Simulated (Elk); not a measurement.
# Electronic structure of magnetic TiClO

Wanted: the exchange-split electronic structure of TiClO.

Method: PBE with U = 3.00 eV on Ti d; all-electron APW+lo, Dirac cores, scalar-relativistic bands, in Elk 11.2.3 (patched build).

The database entry behind the starting cell differs from later determinations by our own check (old inner coordinates), so it need not match the best structure at ambient conditions.

## Step 1: Set-up

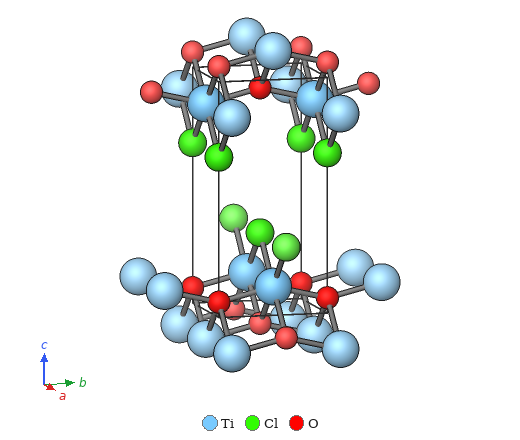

Start, viewed slightly off an axis; titanium blue, chlorine green, oxygen red. Some periodic images of atoms are drawn too.

## Step 2: Ground-state run

Bands and densities of states are read from a converged potential, so the magnetic state comes first.

This is the lowest of the starts that converged (antiferro +-).

Moments are seeded by fields in the spheres (the last three columns under atoms), set against the wanted direction and reduced each loop.

File elk.in:

```
tasks
  0

xctype
  20

rgkmax
  7.0

nempty
  8

swidth
  0.003675

reducebf
  0.6

epsengy
  1e-05

maxscl
  100

lmaxi
  3

spinpol
  .true.

sppath
  './'

avec
  6.38727430124 0.00000000000 0.00000000000
  0.00000000000 7.16206201233 0.00000000000
  0.00000000000 0.00000000000 15.17450078074

atoms
  3
  'Ti.in'
  2
  0.0000000000 0.5000000000 0.1220000000   0.000000 0.000000 -0.100000
  0.5000000000 0.0000000000 0.8780000000   0.000000 0.000000 0.100000
  'Cl.in'
  2
  0.5000000000 0.5000000000 0.3200000000   0.000000 0.000000 0.000000
  0.0000000000 0.0000000000 0.6800000000   0.000000 0.000000 0.000000
  'O.in'
  2
  0.5000000000 0.5000000000 0.9350000000   0.000000 0.000000 0.000000
  0.0000000000 0.0000000000 0.0650000000   0.000000 0.000000 0.000000

ngridk
  8 6 4

dft+u
  1 1
  1 2 0.110248 0.000000
```

Run with:

```sh
$ OMP_NUM_THREADS=4 elk
```

Numbers of over 12 decimals in the logs are rounded to 6 here.

The program printed:

```text
Warning(init1): few empty states an atom for a second variation :    8.000000000
 they are its basis, with spin, DFT+U, afieldc (12 by default), in Hartree-Fock and RDMFT; 30 and more for pressures
Warning(gndstate): forces or DFT+U at lmaxo under 8 : 6
  [figures from our tests cut]: type lmaxo 8 and lmaxapw 10

--- INFO.OUT ---
┌─────────────────────────┐
│ Elk code version 11.2.3 │
└─────────────────────────┘

All units are atomic (Hartree, Bohr, etc.)

┌─────────────────────────────────────────────────┐
│ Ground-state run starting from atomic densities │
└─────────────────────────────────────────────────┘

Lattice vectors :
   6.387274301       0.000000000       0.000000000
   0.000000000       7.162062012       0.000000000
   0.000000000       0.000000000       15.17450078

Species : 1 (Ti)
 parameters loaded from : Ti.in
 name : titanium
 nuclear charge    :   -22.00000000
 electronic charge :    22.00000000
 atomic mass :    87256.20317
 muffin-tin radius :    2.076576050
 number of radial points in muffin-tin :    993
 inner part over the whole radius :   0.9949150235E-02
 number on inner part of muffin-tin    :    696
 approximate nuclear radius :   0.6805665174E-04
 number of mesh points to nuclear radius :    328
 atomic positions (lattice), magnetic fields (Cartesian) :
  1 :   0.25000000  0.25000000  0.12200000    0.00000000  0.00000000 -0.10000000
  2 :  -0.25000000 -0.25000000 -0.12200000    0.00000000  0.00000000  0.10000000

Species : 2 (Cl)
 parameters loaded from : Cl.in
 name : chlorine
 nuclear charge    :   -17.00000000
 electronic charge :    17.00000000
 atomic mass :    64626.86550
 muffin-tin radius :    2.200000000
 number of radial points in muffin-tin :    793
 inner part over the whole radius :   0.9992010025E-02
 number on inner part of muffin-tin    :    555
 approximate nuclear radius :   0.6305718926E-04
 number of mesh points to nuclear radius :    253
 atomic positions (lattice), magnetic fields (Cartesian) :
  1 :  -0.25000000  0.25000000  0.32000000    0.00000000  0.00000000  0.00000000
  2 :   0.25000000 -0.25000000 -0.32000000    0.00000000  0.00000000  0.00000000

Species : 3 (O)
 parameters loaded from : O.in
 name : oxygen
 nuclear charge    :   -8.000000000
 electronic charge :    8.000000000
 atomic mass :    29165.12205
 muffin-tin radius :    1.557432038
 number of radial points in muffin-tin :    593
 inner part over the whole radius :   0.9917619975E-02
 number on inner part of muffin-tin    :    406
 approximate nuclear radius :   0.5115538663E-04
 number of mesh points to nuclear radius :    175
 atomic positions (lattice), magnetic fields (Cartesian) :
  1 :  -0.25000000  0.25000000 -0.06500000    0.00000000  0.00000000  0.00000000
  2 :   0.25000000 -0.25000000  0.06500000    0.00000000  0.00000000  0.00000000

Total number of atoms per unit cell :    6
Total muffin-tin volume :    195.8698712
 ratio of muffin-tin to unit cell volume :   0.2821626861

Spin treatment :
 spin-polarised
 global magnetic field (Cartesian) :    0.000000000       0.000000000       0.000000000
 collinear magnetisation in z-direction

Number of Bravais lattice symmetries :    8
Number of crystal symmetries         :    8
Crystal has inversion symmetry
Real symmetric eigensolver will be used

k-point grid :      8     6     4
k-point offset :    0.000000000       0.000000000       0.000000000
k-point set is reduced with full crystal symmetry group
Total number of k-points :       60

Muffin-tin radius times maximum |G+k| :    7.000000000
 using average radius
Maximum |G+k| for APW functions       :    3.599583628
Maximum (1/2)|G+k|²                   :    6.478501148
Maximum |G| for potential and density :    12.00000000
Constant for pseudocharge density :    7
 order of it for each species :   14  14  14
 order of it for pair densities of each species (exact exchange by exxq0 0: 14) :   11  13   5
Radial integration step length :    1

G-vector grid sizes :     25    28    60
Number of G-vectors :    20271

Maximum angular momentum used for
 APW functions            :    8
 outer part of muffin-tin :    6
 inner part of muffin-tin :    3

Number of empty states         :     48
Total number of valence states :    148
Total number of core states    :     44

Third-order local-orbitals added for an l without core states : T
Total number of local-orbitals :     62

Exchange-correlation functional :     20     0     0
 Perdew-Burke-Ernzerhof, Phys. Rev. Lett. 77, 3865 (1996)
 gradient requirement :    1
 generalised gradient approximation (GGA)

DFT+U calculation
 fully localised limit (FLL)
 see Phys. Rev. B 52, R5467 (1995)
 species : 1 (Ti), l = 2, U =   0.11024800, J =   0.00000000

Smearing type :    3
 Fermi-Dirac
Smearing width :   0.3675000000E-02
Effective electronic temperature (K) :    1160.473216

Mixing type :    3
 Broyden mixing, J. Phys. A: Math. Gen. 17, L317 (1984)

Kohn-Sham potential initialised from atomic data

┌──────────────────────────────┐
│ Self-consistent loop started │
└──────────────────────────────┘

┌─────────────────┐
│ Loop number : 1 │
└─────────────────┘

Energies :
 Fermi                       :     0.94750499427923E-01
 sum of occupied eigenvalues :     -1610.5795429905
 electron kinetic            :      2801.7060994875
 core electron kinetic       :      2593.1526911771
 Coulomb                     :     -5426.3515386655
 Coulomb potential           :     -4196.6094487755
 nuclear-nuclear             :     -362.28378576291
 electron-nuclear            :     -5941.7797524346
 Hartree                     :      877.71199953196
 Madelung                    :     -3328.0468142778
 xc potential                :     -215.61778601863
 xc effective B-field        :    -0.33209535610556E-01
 external B-field            :      0.000000
 exchange                    :     -154.47147242166
 correlation                 :     -3.788854
 DFT+U                       :     0.28621774118297E-01
 electron entropic           :    -0.54971907110060E-02
 total energy                :     -2782.8826406119
 (external B-field energy excluded from total)

Density of states at Fermi energy :    129.9872758
 (states/Hartree/unit cell)

Estimated indirect band gap :   0.3509434892E-03
 from k-point 30 to k-point 14
Estimated direct band gap   :   0.1153230973E-02
 at k-point 50

Charges :
 core                        :    44.00000000
 valence                     :    50.00000000
 interstitial                :    8.681364379
 muffin-tins (core leakage)
  species : 1 (Ti)
   atom 1                    :    19.36863414     ( -0.1889823800E-06)
   atom 2                    :    19.36863414     ( -0.1889823800E-06)
  species : 2 (Cl)
   atom 1                    :    15.67443099     (  0.1504253681E-04)
   atom 2                    :    15.67443099     (  0.1504253681E-04)
  species : 3 (O)
   atom 1                    :    7.616252683     ( -0.8658617245E-07)
   atom 2                    :    7.616252683     ( -0.8658617245E-07)
 total in muffin-tins        :    85.31863562
 total calculated charge     :    93.99973062
 total charge                :    94.00000000
 error                       :   0.2693819991E-03

Moments :
 interstitial                :  -0.2761880818E-16
 muffin-tins
  species : 1 (Ti)
   atom 1                    :   0.7256389545
   atom 2                    :  -0.7256389545
  species : 2 (Cl)
   atom 1                    :  -0.1336498515E-01
   atom 2                    :   0.1336498515E-01
  species : 3 (O)
   atom 1                    :   0.1727019481E-01
   atom 2                    :  -0.1727019481E-01
 total in muffin-tins        :    0.000000000
 total moment                :  -0.2761880818E-16

[... earlier loops left out ...]

┌──────────────────┐
│ Loop number : 24 │
└──────────────────┘

Energies :
 Fermi                       :     0.202304
 sum of occupied eigenvalues :     -1599.1116844952
 electron kinetic            :      2802.6502307047
 core electron kinetic       :      2592.3917518066
 Coulomb                     :     -5426.0747980824
 Coulomb potential           :     -4197.2946683795
 nuclear-nuclear             :     -362.28378576291
 electron-nuclear            :     -5940.4220384218
 Hartree                     :      876.63102610236
 Madelung                    :     -3327.4274638926
 xc potential                :     -204.39532935518
 xc effective B-field        :    -0.71917459978425E-01
 external B-field            :      0.000000
 exchange                    :     -154.22354071351
 correlation                 :     -3.791940
 DFT+U                       :     0.76261223993082E-01
 electron entropic           :    -0.36516942454554E-04
 total energy                :     -2781.3638230058
 (external B-field energy excluded from total)

Density of states at Fermi energy :   0.3375847359
 (states/Hartree/unit cell)

Estimated indirect band gap :   0.4600338414E-01
 from k-point 30 to k-point 41
Estimated direct band gap   :   0.5396640877E-01
 at k-point 44

Charges :
 core                        :    44.00000000
 valence                     :    50.00000000
 interstitial                :    9.010267691
 muffin-tins (core leakage)
  species : 1 (Ti)
   atom 1                    :    19.64688067     ( -0.1895846022E-06)
   atom 2                    :    19.64688067     ( -0.1895846022E-06)
  species : 2 (Cl)
   atom 1                    :    15.76864055     (  0.1530738010E-04)
   atom 2                    :    15.76864055     (  0.1530738010E-04)
  species : 3 (O)
   atom 1                    :    7.079344933     ( -0.8039535437E-07)
   atom 2                    :    7.079344933     ( -0.8039535437E-07)
 total in muffin-tins        :    84.98973231
 total calculated charge     :    93.99988891
 total charge                :    94.00000000
 error                       :   0.1110862373E-03

Moments :
 interstitial                :  -0.2455243124E-16
 muffin-tins
  species : 1 (Ti)
   atom 1                    :   0.8137983716
   atom 2                    :  -0.8137983716
  species : 2 (Cl)
   atom 1                    :   0.1434157703E-01
   atom 2                    :  -0.1434157703E-01
  species : 3 (O)
   atom 1                    :   0.2981966126E-01
   atom 2                    :  -0.2981966126E-01
 total in muffin-tins        :    0.000000000
 total moment                :  -0.2455243124E-16

┌──────────────────────────────┐
│ Self-consistent loop stopped │
└──────────────────────────────┘

Warning : forces or DFT+U at lmaxo under 8 : 6

Wrote STATE.OUT
```

Elapsed: 8.8 min, on 4 threads of Arm Neoverse V1, shared host; peak memory 0.52 GiB.

Spin moment in the muffin-tin sphere by atom:

| atom | spin moment in the muffin-tin sphere (μB) |
| --- | --- |
| Ti1 | 0.814 |
| Ti2 | -0.814 |
| Cl3 | 0.014 |
| Cl4 | -0.014 |
| O5 | 0.030 |
| O6 | -0.030 |

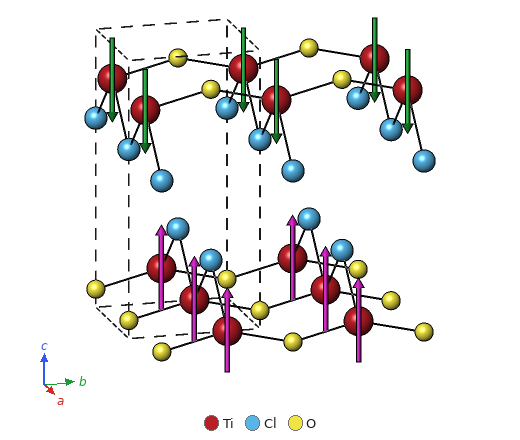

Spin moment in the muffin-tin sphere as arrows, the longest 0.814 μB. Up and down stand for the sign. Arrows give size and sign along the axis of quantisation, drawn up and down the page. The two directions have two colours. 2×2×1 cells are drawn. Some periodic images of atoms are drawn too.

This step gave:

```yaml
density_of_states_at_the_fermi_level: 0.01241 states/eV/cell
moment_between_the_spheres: 0 μB
magnetization: 0 μB
final_state: antiferromagnetic
```

## Step 3: Bands and density of states

The potential is kept. Point names follow a standard table for this cell's lattice and can differ from other conventions. The density of states is interpolated from the levels on the mesh (so its value at the Fermi level can differ from the smeared one of the ground-state run), and the bands are solved anew along a path of special points.

elk.in, as its differences from that of step 2:

```diff
@@ -1,3 +1,7 @@
 tasks
-  0
+  10
+  20
+  15
+  33
+  73
 
@@ -42,4 +46,4 @@
   2
-  0.0000000000 0.5000000000 0.1220000000   0.000000 0.000000 -0.100000
-  0.5000000000 0.0000000000 0.8780000000   0.000000 0.000000 0.100000
+  0.0000000000 0.5000000000 0.1220000000   0.000000 0.000000 -0.000100
+  0.5000000000 0.0000000000 0.8780000000   0.000000 0.000000 0.000100
   'Cl.in'
@@ -59 +63,22 @@
   1 2 0.110248 0.000000
+
+wplot
+  300 60 1
+  -0.35000 0.25000
+
+plot1d
+  7 84
+  0.00000000 0.00000000 0.00000000
+  0.50000000 0.00000000 0.00000000
+  0.50000000 0.50000000 0.00000000
+  0.00000000 0.50000000 0.00000000
+  0.00000000 0.00000000 0.00000000
+  0.00000000 0.00000000 0.50000000
+  0.50000000 0.00000000 0.50000000
+
+plot3d
+  0 0 0
+  1 0 0
+  0 1 0
+  0 0 1
+  17 19 41
```

Run with:

```sh
$ OMP_NUM_THREADS=4 elk
```

The program printed:

```text
┌─────────────────────────────────┐
│ Elk code version 11.2.3 started │
└─────────────────────────────────┘

Info(readinput): the functional depends on the density's gradient
 muffin-tin radial points multiplied by    2.00000
 (not where nrmtscf is given)

┌───────────────────┐
│ Current task : 10 │
└───────────────────┘
Info(checkmt): changed muffin-tin radius of species 1 (Ti) from   2.4000 to   2.0766
Info(checkmt): changed muffin-tin radius of species 3 (O) from   1.8000 to   1.5574

Info(findsymcrys): atomic basis shift (lattice) :
  0.2500000000      0.7500000000       0.000000000
See GEOMETRY.OUT for new atomic positions

Info(writedos):
 Total density of states written to TDOS.OUT

 Partial density of states written to PDOS_Sss_Aaaaa.OUT
 for all species and atoms

 Spin-quantisation axis :    0.000000000       0.000000000       1.000000000

 Eigenvalues of a random matrix symmetrised with the site
 symmetries in the Yₗₘ basis written to ELMIREP.OUT for all
 species and atoms. Degenerate eigenvalues correspond to
 irreducible representations of each site symmetry group

 Interstitial density of states written to IDOS.OUT

 Fermi energy is at zero in plots

 DOS units are states/Hartree/unit cell

┌───────────────────┐
│ Current task : 20 │
└───────────────────┘

Info(bandstr):
 Band structure plot written to BAND.OUT

 Fermi energy is at zero in plot

 Vertex location lines written to BANDLINES.OUT

┌───────────────────┐
│ Current task : 15 │
└───────────────────┘

Warning(init1): few empty states an atom for a second variation :    8.000000000
 they are its basis, with spin, DFT+U, afieldc (12 by default), in Hartree-Fock and RDMFT; 30 and more for pressures

Info(writelsj):
 muffin-tin L, S and J expectation values written to LSJ.OUT

┌───────────────────┐
│ Current task : 33 │
└───────────────────┘

Info(rhoplot): 3D density plot written to RHO3D.OUT

┌───────────────────┐
│ Current task : 73 │
└───────────────────┘

Info(vecplot):
 3D magnetisation density written to MAG3D.OUT

┌──────────────────┐
│ Elk code stopped │
└──────────────────┘
```

Elapsed: 59 s, on 4 threads; peak memory 0.57 GiB.

Electronic bands along the path, in eV, zero at the Fermi level; # counts the bands kept:

| point | up #13 | up #14 | up #15 | up #16 | down #13 | down #14 | down #15 | down #16 |
| --- | --- | --- | --- | --- | --- | --- | --- | --- |
| Γ | -1.43 | 0.58 | 1.62 | 1.65 | -1.43 | 0.58 | 1.62 | 1.65 |
| X | -0.69 | 0.79 | 1.14 | 1.63 | -0.69 | 0.79 | 1.14 | 1.63 |
| S | -0.70 | 1.10 | 1.50 | 1.93 | -0.70 | 1.10 | 1.50 | 1.93 |
| Y | -1.51 | 1.39 | 1.88 | 1.93 | -1.51 | 1.39 | 1.88 | 1.93 |
| Γ | -1.43 | 0.58 | 1.62 | 1.65 | -1.43 | 0.58 | 1.62 | 1.65 |
| Z | -1.41 | 0.58 | 1.61 | 1.64 | -1.41 | 0.58 | 1.61 | 1.64 |
| U | -0.69 | 0.80 | 1.17 | 1.59 | -0.69 | 0.80 | 1.17 | 1.59 |

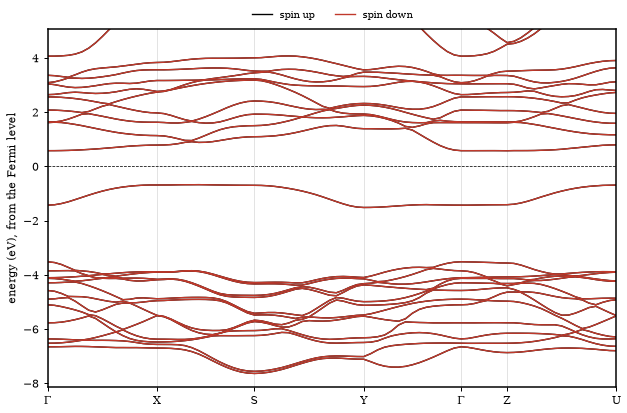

Electronic bands along the path; the two colours are the two spins.

The density of states has structure finer than the step of the table below, so its rows give means over 1 eV, whole bins alone (the curve runs from -9.52 to 6.75 eV). Peaks (eV: height): up -6.4: 4.65, -3.9: 5.23, 1.7: 4.59, 3.2: 4.65; down -6.4: 4.65, -3.9: 5.23, 1.7: 4.59, 3.2: 4.66; Ti1 d up -0.8: 1.85, 1.0: 1.32, 1.7: 1.64, 2.9: 1.89; Ti1 d down 2.2: 1.92, 3.2: 1.77, 3.6: 1.16, 4.0: 1.67; Cl3 p up -6.1: 0.624, -5.0: 1.02, -4.7: 0.92, -3.9: 1.07.

The density of states by energy, zero at the Fermi level; means over each step; 7 of 8 lines; values in states/eV/cell:

| energy (eV) | up | down | Ti1 d up | Ti1 d down | Cl3 p up | Cl3 p down | O5 p up |
| --- | --- | --- | --- | --- | --- | --- | --- |
| -9 | 0 | 0 | 0 | 0 | 0 | 0 | 0 |
| -8 | 0.0266 | 0.0265 | 9.0e-4 | 9.0e-4 | 8.8e-4 | 6.0e-4 | 0.00511 |
| -7 | 1.69 | 1.69 | 0.0782 | 0.0530 | 0.0970 | 0.0578 | 0.375 |
| -6 | 3.63 | 3.63 | 0.187 | 0.142 | 0.506 | 0.457 | 0.536 |
| -5 | 3.46 | 3.46 | 0.112 | 0.108 | 0.714 | 0.790 | 0.370 |
| -4 | 3.19 | 3.19 | 0.0486 | 0.0374 | 0.636 | 0.692 | 0.449 |
| -3 | 6.1e-4 | 6.1e-4 | 0 | 0 | 8.0e-5 | 8.4e-5 | 1.5e-4 |
| -2 | 0.0104 | 0.0104 | 0.00694 | 4.8e-5 | 5.1e-4 | 2.2e-5 | 3.4e-4 |
| -1 | 0.990 | 0.990 | 0.717 | 0.00384 | 0.0439 | 0.00176 | 0.0343 |
| 0 | 3.5e-4 | 3.6e-4 | 2.1e-4 | 5.8e-5 | 2.0e-6 | 0 | 1.5e-6 |
| 1 | 1.52 | 1.52 | 0.805 | 0.256 | 0.0228 | 0.00932 | 0.0237 |
| 2 | 3.05 | 3.05 | 0.708 | 1.47 | 0.0344 | 0.0477 | 0.0560 |
| 3 | 3.03 | 3.03 | 1.09 | 1.01 | 0.0671 | 0.0530 | 0.0801 |
| 4 | 1.43 | 1.43 | 0.196 | 0.727 | 0.0165 | 0.0380 | 0.0861 |
| 5 | 0.242 | 0.242 | 0.0108 | 0.0165 | 0.00623 | 0.00690 | 0.00785 |
| 6 | 0.922 | 0.922 | 0.0379 | 0.0393 | 0.0254 | 0.0261 | 0.0224 |

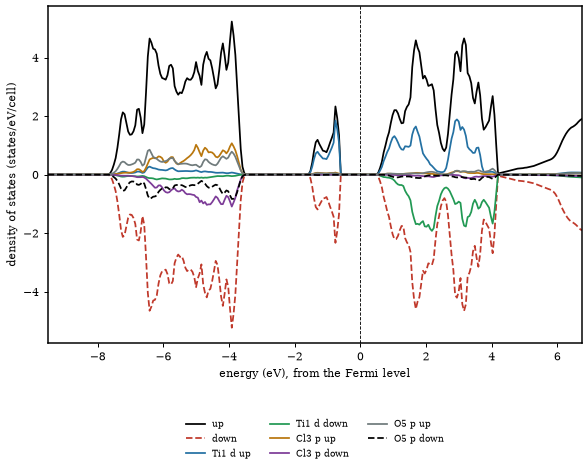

Density of states, plotted against energy. Down spins are drawn negative.

## Step 4: Outcome

- state: antiferromagnetic
- largest moment: 0.814 μB

Right at the Fermi level (the table gives means over its steps) the density of states is 0 states/eV a cell for spin up and 0 for spin down: a gap in both channels. Within the window shown, the centres of the Ti1 d states of the two spins lie 1.1 eV apart, a rough measure of the splitting of the spins, to which the U adds. The state is the lowest of the starts that converged. These are Kohn–Sham levels without spin–orbit coupling. With a GGA and lmaxo under 10 this build's totals carry angular errors that reach some ten meV an atom in oxides, so smaller differences are in doubt. Under a U a part-filled d shell can order its orbitals; no such lower state was searched for, and the cell's symmetry can forbid it.

[Logs and program files are shortened in this print: banners, set-up blocks, solver, clock and traceback lines can be left out without a mark of their own.]

[Logs are printed without paths, hosts, clocks, repeated set-up lines and the standing remarks that a program may print on its own settings, such as how far it seeks lower states.]

[Hosts, paths, dates, database ids (printed as entryN), source tags and the programs' standing remarks are cut or masked in the printed files.]

[Where a cell is said to come from a database of computed structures, the database is the Materials Project.]
